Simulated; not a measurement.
# Run report: Na$_{2}$S, geometry relaxation (part 1 of 2)

- system: Na$_{2}$S (Fm-3m, 3 atoms in the cell)
- method: DFT PBE, scalar-relativistic, plane waves, PAW, no spin polarisation

The structure derives from an entry of the Crystallography Open Database. It belongs to a series of runs on one base structure; here: relaxed at 25 GPa.

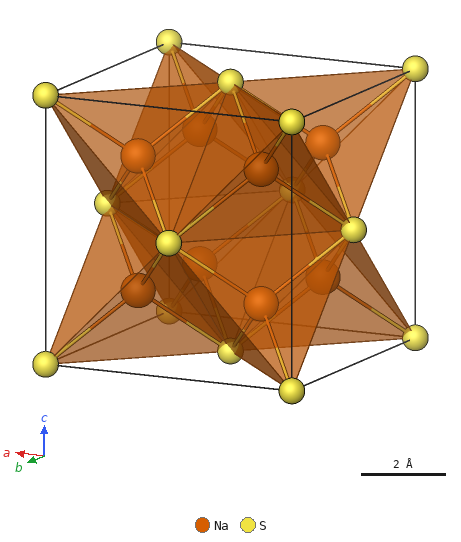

The starting structure (polyhedral view of the cell 4 times as large as that of the calculation, set on its symmetry axes, seen at an oblique angle; polyhedra are completed across the faces of the cell). An atom can appear more than once, as a periodic image.

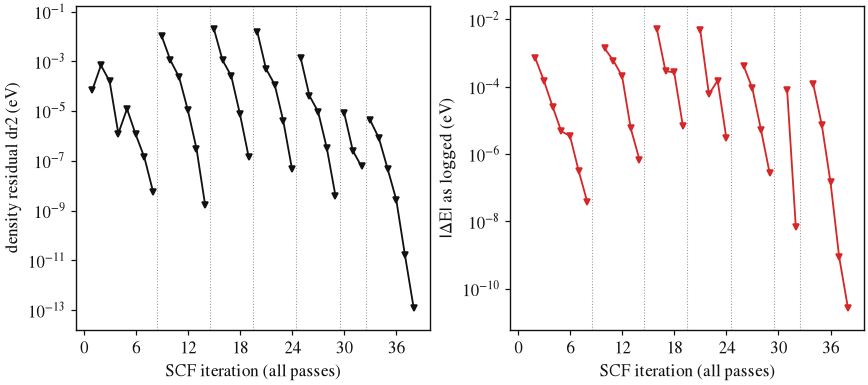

Convergence of the self-consistent field: density residual dr2 and size of the energy change against the SCF iteration. The dotted lines part the SCF passes of the relaxation: geometry steps, rejected trials and re-solves on a re-selected basis. The 7 passes take 3 to 8 iterations each, 38 in all.

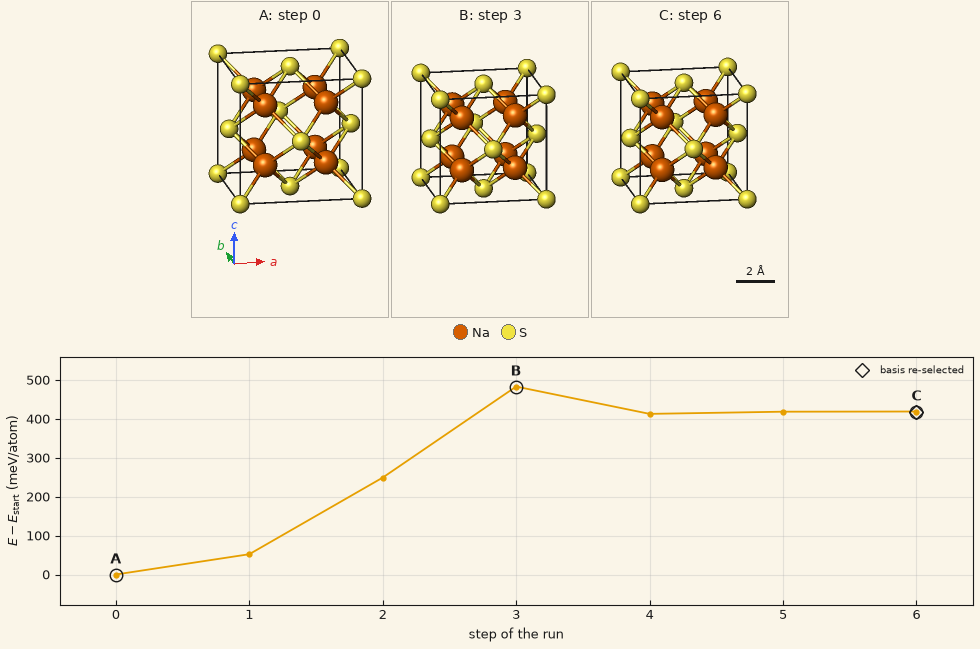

Frames of the relaxation (ball-and-stick view of the cell 4 times as large as that of the calculation, set on its symmetry axes, seen slightly off an axis) above the curves, on which the letters mark them (the first geometry is step 0 here and step 1 in the log).

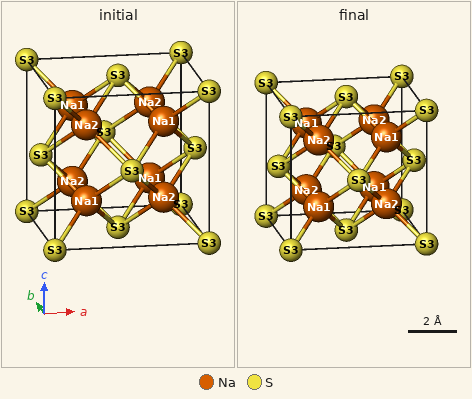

Before (left) and after (right) the relaxation, at one scale (ball-and-stick view of the cell 4 times as large as that of the calculation, set on its symmetry axes, seen slightly off an axis). No atom moves by more than 0.005 Å relative to the cell. Cell: a = b = c 6.568 → 5.774 Å (−12.1 %). Volume −32.1 %. Distances before and after: Na1–S3 2.844 → 2.500 Å. The space group stays Fm-3m (No. 225). Over 5 geometry steps the energy rises by 418 meV per atom. With the target pressure of 25 GPa, the enthalpy E + pV changes by −763 meV per atom. All forces vanish by symmetry, so only the cell relaxes. The pressure goes from 0.00 to 24.99 GPa. A last SCF at the same geometry on a re-selected plane-wave basis shifts the energy by +0.5 meV per atom. (Atoms are counted from 1 in the order of the input.)

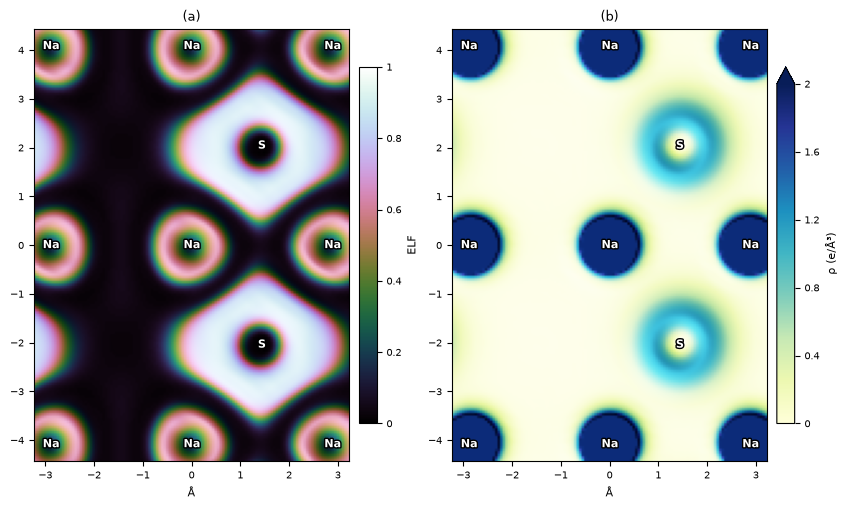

(a) electron localisation function; (b) valence electron density on the (011) plane of the conventional cell. Na–S (2.50 Å): ρ at the midpoint is about 0.29 e/Å³; the ELF is about 0.50 at the midpoint. Away from the nuclei the density in this plane falls to 0.01 e/Å³ at its lowest. The strong features right at Na lie inside the PAW spheres (semicore, d or f shells) and say nothing about bonding. Core electrons are frozen (PAW), so the fields are smoothed inside the atomic spheres.

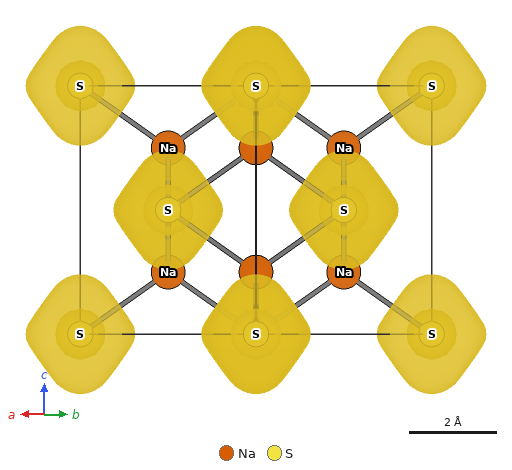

Isosurface of the electron localisation function at 0.75 (yellow), seen along [110]. Only the valence region is drawn (cores and ρ < 0.01 e/Å³ removed). Sticks mark near contacts. The outline is the cell set on symmetry axes. Profiles from the grid: Na–S (2.50 Å): the ELF is about 0.50 at the midpoint.

The input and output of the run follow.

### Input
```yaml
crystal:
  lattice:
    - [0.0, 3.2839004098, 3.2839004098]
    - [3.2839004098, 0.0, 3.2839004098]
    - [3.2839004098, 3.2839004098, 0.0]
  atoms:
    - { symbol: Na, position: [0.25, 0.25, 0.25] }
    - { symbol: Na, position: [0.75, 0.75, 0.75] }
    - { symbol: S, position: [0.0, 0.0, 0.0] }
basis:
  ecutwfc: 420
kpoints:
  mp_grid: { grid: [8, 8, 8] }
hamiltonian:
  xc: pbe
scf:
  occupations: { method: fixed }
output:
  forces: true
  stress: true
  eigenvalues: true
  write_density: true
  write_potential: true
  elf: true
  volumetric_format: npy
relax:
  adjacent_minimum: "off"
  f_tol: 0.001
  max_steps: 60
  cell: { stress_tol: 0.02, p_target: 25.0 }
```

Launched with:
```bash
dft run input.yaml --threads 1 --pin off --max-ram 1228MiB --backend cpu --events-out ev --progress --plain --runs-dir out
```

### Log
```
Engine: dft, aarch64-unknown-linux-gnu
Pseudopotentials: kind: paw
Pseudopotential: Na, paw, valence charge 9, recommended cutoff 420 eV (normal), Na.paw
Pseudopotential: S, paw, valence charge 6, recommended cutoff 420 eV (normal), S.paw
Functional definition: PBE
  parameter kappa = 0.804
  parameter beta = 0.06672455060314922
  exchange = pbe_x(kappa = kappa, mu = beta*pi^2/3)
  correlation = pbe_c(beta = beta)
Crystal: 3 atoms, lattice volume = 70.827 Å³
Basis set: ecut = 420 eV, 1411 PW (Γ), exchange–correlation on 64×64×64 points (8 copies of the dense FFT grid, shifted against one another)
Bands: 16, of which v1, the nominal top of the filled ones, is band 12 counted from 1 (11 counted from 0)
Symmetry: 48 space group operations
Space group: Fm-3m (ITA 225), of the structure as read, at distance tolerance 4.1e-5 Å
k-points: 29 of 512
Non-local potential: Na, projectors of the file, l = 0: 3, l = 1: 2, l = 2: 1
Non-local potential: S, projectors of the file, l = 0: 2, l = 1: 2, l = 2: 2
PAW form: soft (Blöchl's): semilocal exchange-correlation on the pseudo side does not see the compensation charge
PAW one-centre angular grid: Na, 110 points (default); XC on 64 Gauss nodes
PAW one-centre angular grid: S, 110 points (default); XC on 64 Gauss nodes
Initial density: superposition of atomic densities (neutral atoms: chi_scale 0, normalization atom), corrected by the library's trained network
Initial wavefunctions: pseudopotential atomic-orbital guess
Functional: x = pbe(κ = 0.804, μ = 0.2195149727645171), c = pbe(β = 0.06672455060314922)
SCF iter   1: F=—  HF=-3878.143858 eV  |F-HF|=—  |Δ(HF+E_count)|=         —  Δρ=3.00e-4  dr2=6.93e-5  ethr=1.77e-3  ⟨swp⟩=4.4  Hψ=1952  notcnv=0  defer=47
preconditioner: auto → none  [insulator: Δε(μ)=2.433 eV  Ē_g=9.504 eV  n_scr=14 (ndim 8)  ℏωp=12.5 eV  f_vac=0.126  ε∞_Penn≈2.7]
SCF iter   2: F=—  HF=-3878.143147 eV  |F-HF|=—  |Δ(HF+E_count)|=   7.11e-4  Δρ=6.46e-4  dr2=6.93e-4  ethr=2.89e-7  ⟨swp⟩=3.0  Hψ=1186  notcnv=0  defer=55
SCF iter   3: F=—  HF=-3878.142996 eV  |F-HF|=—  |Δ(HF+E_count)|=   1.51e-4  Δρ=3.02e-4  dr2=1.57e-4  ethr=2.89e-7  ⟨swp⟩=2.0  Hψ=580  notcnv=0  defer=55
SCF iter   4: F=—  HF=-3878.142970 eV  |F-HF|=—  |Δ(HF+E_count)|=   2.58e-5  Δρ=4.07e-5  dr2=1.25e-6  ethr=2.89e-7  ⟨swp⟩=2.4  Hψ=697  notcnv=0  defer=58
SCF iter   5: F=—  HF=-3878.142975 eV  |F-HF|=—  |Δ(HF+E_count)|=   4.75e-6  Δρ=9.04e-5  dr2=1.23e-5  ethr=5.19e-9  ⟨swp⟩=4.0  Hψ=921  notcnv=0  defer=58
SCF iter   6: F=—  HF=-3878.142971 eV  |F-HF|=—  |Δ(HF+E_count)|=   3.47e-6  Δρ=2.82e-5  dr2=1.15e-6  ethr=5.19e-9  ⟨swp⟩=2.1  Hψ=582  notcnv=0  defer=58
SCF iter   7: F=—  HF=-3878.142971 eV  |F-HF|=—  |Δ(HF+E_count)|=   3.18e-7  Δρ=9.65e-6  dr2=1.38e-7  ethr=4.81e-9  ⟨swp⟩=2.0  Hψ=533  notcnv=0  defer=58
SCF iter   8: F=-3878.142971 eV  HF=-3878.142971 eV  |F-HF|=4.40e-9  |Δ(HF+E_count)|=   3.73e-8  Δρ=1.95e-6  dr2=5.74e-9  ethr=4.17e-10  ⟨swp⟩=10.2  Hψ=2792  notcnv=0
SCF 1 converged in 8 iterations: F = -3878.142971 eV  dr2 = 5.74e-9
  greatest PAW one-centre occupation: 0.999 electrons in one spin orbital (limit 2), on the Na atom at site 1 (counted from 0), in its partial waves of l = 0
relax step   1: F+E_penalty+E_count = -3878.14297079 eV  Δ(F+E_penalty+E_count) = +0.000e0 eV  max|allowed force component| = 5.397e-18 eV/Å  Δτ_max = 0.0000 Å  P = +0.004 GPa  Ω = 70.827 Å³  (8 SCF iters, dr2 threshold 1.00e-7 eV, accepted)
Crystal: 3 atoms, lattice volume = 60.965 Å³
Basis set: ecut = 420 eV, 1243 PW (Γ), exchange–correlation on 64×64×64 points (8 copies of the dense FFT grid, shifted against one another)
Initial density: handed on by an earlier stage of this run
Initial wavefunctions: those handed on with the density
iter 1 solved again at ethr=4.33e-5 eV; its pass at ethr=3.10e-3 eV (dr2=1.04e-2 eV) is discarded
SCF iter   1: F=—  HF=-3877.987019 eV  |F-HF|=—  |Δ(HF+E_count)|=         —  Δρ=3.48e-3  dr2=1.02e-2  ethr=4.33e-5  ⟨swp⟩=1.6  Hψ=2564  notcnv=0  defer=37
preconditioner: auto → none  [insulator: Δε(μ)=2.954 eV  Ē_g=10.171 eV  n_scr=14 (ndim 8)  ℏωp=13.5 eV  f_vac=0.064  ε∞_Penn≈2.7]
SCF iter   2: F=—  HF=-3877.985654 eV  |F-HF|=—  |Δ(HF+E_count)|=   1.37e-3  Δρ=1.35e-3  dr2=1.10e-3  ethr=4.25e-5  ⟨swp⟩=3.0  Hψ=872  notcnv=0  defer=56
SCF iter   3: F=—  HF=-3877.986249 eV  |F-HF|=—  |Δ(HF+E_count)|=   5.95e-4  Δρ=5.39e-4  dr2=2.31e-4  ethr=4.58e-6  ⟨swp⟩=2.0  Hψ=610  notcnv=0  defer=56
SCF iter   4: F=—  HF=-3877.986455 eV  |F-HF|=—  |Δ(HF+E_count)|=   2.07e-4  Δρ=1.36e-4  dr2=1.11e-5  ethr=9.65e-7  ⟨swp⟩=2.0  Hψ=640  notcnv=0  defer=56
SCF iter   5: F=—  HF=-3877.986461 eV  |F-HF|=—  |Δ(HF+E_count)|=   5.76e-6  Δρ=2.68e-5  dr2=3.12e-7  ethr=4.61e-8  ⟨swp⟩=3.0  Hψ=808  notcnv=0  defer=56
SCF iter   6: F=-3877.986462 eV  HF=-3877.986462 eV  |F-HF|=4.55e-11  |Δ(HF+E_count)|=   6.84e-7  Δρ=1.50e-6  dr2=1.63e-9  ethr=1.25e-9  ⟨swp⟩=11.1  Hψ=3539  notcnv=0
SCF 2 converged in 6 iterations: F = -3877.986462 eV  dr2 = 1.63e-9
relax step   2: F+E_penalty+E_count = -3877.98646180 eV  Δ(F+E_penalty+E_count) = +1.565e-1 eV  max|allowed force component| = 4.356e-17 eV/Å  Δτ_max = 0.0000 Å  P = +5.812 GPa  Ω = 60.965 Å³  energy of the carried Pulay correction = +2.101e-4 eV  (6 SCF iters, dr2 threshold 3.00e-7 eV, accepted)
Crystal: 3 atoms, lattice volume = 52.064 Å³
Basis set: ecut = 420 eV, 965 PW (Γ), exchange–correlation on 64×64×64 points (8 copies of the dense FFT grid, shifted against one another)
iter 1 solved again at ethr=8.71e-5 eV; its pass at ethr=3.10e-3 eV (dr2=2.09e-2 eV) is discarded
SCF iter   1: F=—  HF=-3877.400566 eV  |F-HF|=—  |Δ(HF+E_count)|=         —  Δρ=4.96e-3  dr2=2.05e-2  ethr=8.71e-5  ⟨swp⟩=1.0  Hψ=2552  notcnv=0  defer=24
preconditioner: auto → none  [insulator: Δε(μ)=3.644 eV  Ē_g=22.028 eV  n_scr=14 (ndim 8)  ℏωp=23.0 eV  f_vac=0.041  ε∞_Penn≈2.1]
SCF iter   2: F=—  HF=-3877.395267 eV  |F-HF|=—  |Δ(HF+E_count)|=   5.30e-3  Δρ=1.61e-3  dr2=1.11e-3  ethr=8.53e-5  ⟨swp⟩=2.0  Hψ=640  notcnv=0  defer=56
SCF iter   3: F=—  HF=-3877.395559 eV  |F-HF|=—  |Δ(HF+E_count)|=   2.92e-4  Δρ=7.34e-4  dr2=2.59e-4  ethr=4.64e-6  ⟨swp⟩=2.1  Hψ=621  notcnv=0  defer=56
SCF iter   4: F=—  HF=-3877.395826 eV  |F-HF|=—  |Δ(HF+E_count)|=   2.67e-4  Δρ=1.38e-4  dr2=7.65e-6  ethr=1.08e-6  ⟨swp⟩=2.0  Hψ=640  notcnv=0  defer=56
SCF iter   5: F=-3877.395833 eV  HF=-3877.395833 eV  |F-HF|=2.96e-7  |Δ(HF+E_count)|=   6.78e-6  Δρ=2.09e-5  dr2=1.49e-7  ethr=1.25e-9  ⟨swp⟩=9.6  Hψ=3640  notcnv=0
SCF 3 converged in 5 iterations: F = -3877.395833 eV  dr2 = 1.49e-7
relax step   3: F+E_penalty+E_count = -3877.39583314 eV  Δ(F+E_penalty+E_count) = +5.906e-1 eV  max|allowed force component| = 7.479e-17 eV/Å  Δτ_max = 0.0000 Å  P = +16.783 GPa  Ω = 52.064 Å³  energy of the carried Pulay correction = +4.288e-4 eV  (5 SCF iters, dr2 threshold 3.00e-7 eV, accepted)
Crystal: 3 atoms, lattice volume = 46.949 Å³
Basis set: ecut = 420 eV, 941 PW (Γ), exchange–correlation on 64×64×64 points (8 copies of the dense FFT grid, shifted against one another)
iter 1 solved again at ethr=6.57e-5 eV; its pass at ethr=3.10e-3 eV (dr2=1.58e-2 eV) is discarded
```

Cost: the PBE cell relaxation behind this (3 atoms in its input) took 14 s (wall time) on one thread of Arm Neoverse V2, with a peak memory of 0.33 GiB. The host was shared, and the program was a development build.
